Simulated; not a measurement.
# BaGaSnH seen along its three axes

BaGaSnH in the trigonal space group P3m1, with a = 4.530 Å and c = 5.215 Å. This is the relaxed structure, by PBEsol.

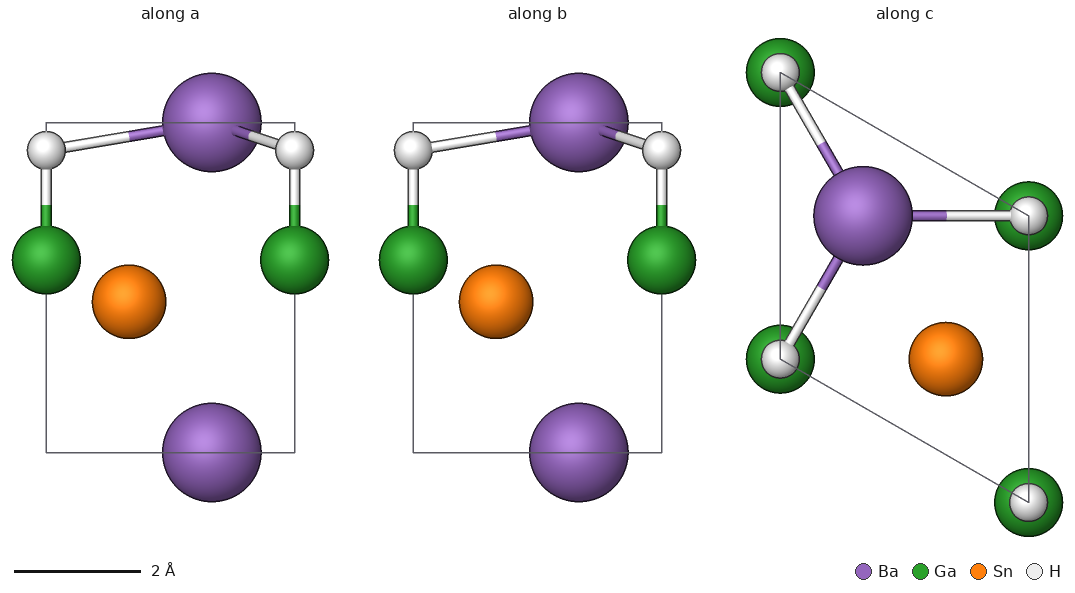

Down c the outline of the cell is a rhombus with angles of 60° and 120°, 4.53 Å on a side. The other two views show the cell's height c = 5.21 Å.

Atoms that lie behind one another merge in such a view: the 11 balls drawn show at 7 places down a, 7 places down b and 6 places down c.

The run (cell relaxation, PBEsol, BaGaSnH, 4 atoms, k-mesh 9×9×8, cutoff 420 eV) took 16 s on 2 threads of AMD EPYC 9R45 (Zen 5), shared host.
